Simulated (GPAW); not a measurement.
Consider CsBr (Pm-3m).

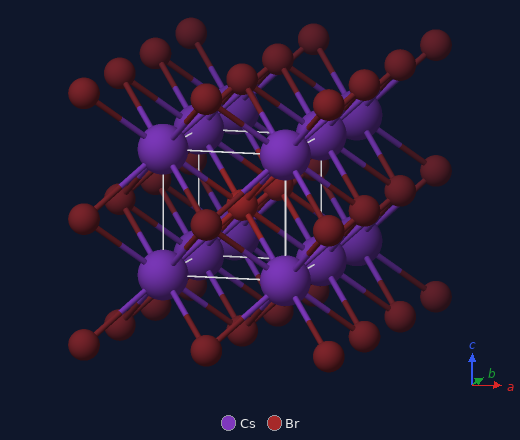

The structure (caesium purple, bromine red). 1×2×1 cells are drawn. Some periodic images of atoms are drawn too.

```cif
data_structure
_symmetry_space_group_name_H-M 'P 1'
_symmetry_Int_Tables_number 1
_cell_length_a 4.2860
_cell_length_b 4.2860
_cell_length_c 4.2860
_cell_angle_alpha 90.000
_cell_angle_beta 90.000
_cell_angle_gamma 90.000
_cell_volume 78.73
loop_
_atom_site_label
_atom_site_type_symbol
_atom_site_fract_x
_atom_site_fract_y
_atom_site_fract_z
_atom_site_occupancy
Cs1 Cs 0.00000 0.00000 0.00000 1
Br2 Br 0.50000 0.50000 0.50000 1
```

Absorber: atom 2, with 8 Cs at 3.71 Å (cubic, site symmetry m-3m). Method: GPAW, PBE, full core hole (charged cell), 4-atom cell with 6.1 Å between holes, 5×5×5 k points, dipole transitions, Gaussian full width 2.52 eV up to 4 eV, rising linearly to 3.5 eV at 25 eV.

The database entry behind the starting cell differs from later determinations by our own check (0.1 to 0.3 % short, probably kX units), so it need not match the best structure at ambient conditions.

**Question.** Where do the maxima of the Br K edge fall?

Main maxima up to 30 eV above the zero (height): 3.8 eV (1.70), 15.6 eV (1.25) and 28.2 eV (1.29). A K edge sees empty p states on the absorber. 

The Br K spectrum (energy from the lowest empty level; intensity scaled to a mean of 1 over the first 20 eV):

| E (eV) | intensity |
| --- | --- |
| -2.0 | 0.00 |
| -0.5 | 0.05 |
| 1.0 | 0.42 |
| 2.5 | 1.26 |
| 4.0 | 1.67 |
| 5.5 | 0.92 |
| 7.0 | 0.64 |
| 8.5 | 0.80 |
| 10.0 | 0.87 |
| 11.5 | 0.95 |
| 13.0 | 1.02 |
| 14.5 | 1.19 |
| 16.0 | 1.24 |
| 17.5 | 1.11 |
| 19.0 | 1.02 |
| 20.5 | 1.01 |
| 22.0 | 1.10 |
| 23.5 | 1.18 |
| 25.0 | 1.18 |
| 26.5 | 1.20 |
| 28.0 | 1.28 |
| 29.5 | 1.21 |

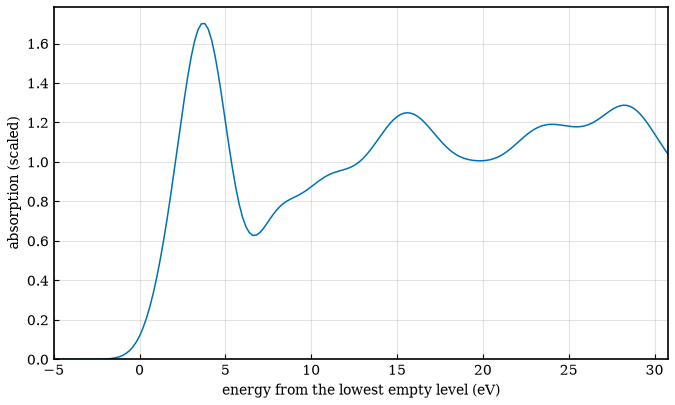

The Br K edge.

The script folds with a Gaussian, whereas the core hole's own line is a Lorentzian, so the onset is too steep and the first peak too high. The holes are only 6.1 Å apart, so the shape is probably not converged with cell size; no larger cell was run here. Lifetime broadening is put in by hand, and intensities beyond about 20 eV depend on it and on the partial waves. The structure is a published determination, not relaxed.

What the underlying runs cost (GPAW, PBE, CsBr, cutoff 430 eV), all on 2 MPI ranks of Arm Neoverse V2, shared host:

| run | atoms | k-mesh | spectrum's k-mesh | empty bands | core hole | wall time |
| --- | --- | --- | --- | --- | --- | --- |
| SCF | 2 | 6×6×6 | – | – | – | 5.4 s |
| core-level spectrum | 4 | 4×4×4 | 5×5×5 | 97 | FCH | 48 s |

[Banner, clock and machine lines of the logs are left out without a mark of their own.]

[Logs are printed without paths, hosts, clocks, repeated set-up lines and the standing remarks that a program may print on its own settings, such as how far it seeks lower states.]

[Hosts, paths, dates, database ids (printed as entryN), source tags and the programs' standing remarks are cut or masked in the printed files.]

[Lists of maxima count a maximum above −3 eV only where it reaches 4 % of the highest in the window and stands out from its surroundings by 2 % of it (1.5 % where it reaches 55 %); shoulders and weaker maxima are passed over, and of the rest the first, up to two pre-edge ones and the few strongest are named.]
